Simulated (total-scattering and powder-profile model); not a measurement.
# Distances between atoms in PbSe: the function G(r)

Clausthalite (PbSe), cubic, space group Fm3̄m (No. 225), with a = 6.121 Å. Total scattering of X-rays by this structure would give the G(r) below, computed and cut at Q = 22 Å⁻¹.

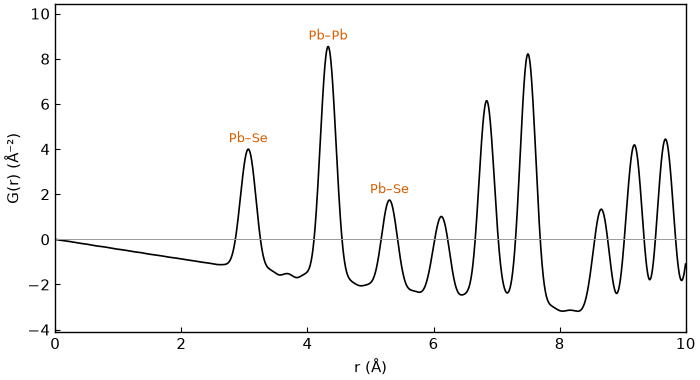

The first peak, at 3.06 Å, comes from Pb–Se pairs: in the structure Pb has six Se neighbours at 3.06 Å. Next come Pb–Pb pairs at 4.33 Å and Se–Se pairs at 4.33 Å. With X-rays a pair counts by the product of its electrons: Pb–Pb weighs 5.8 times as much as Se–Se. Below the first distance there are no pairs, so G(r) falls along −4πρ₀r, here with ρ₀ = 0.035 atoms/Å³; the ripples on that line and between the peaks come from the cut at Q = 22 Å⁻¹.

```
 pair  distance (Å)  neighbours per first atom
Pb–Se          3.06                          6
Pb–Pb          4.33                         12
Se–Se          4.33                         12
Pb–Se          5.30                          8
```
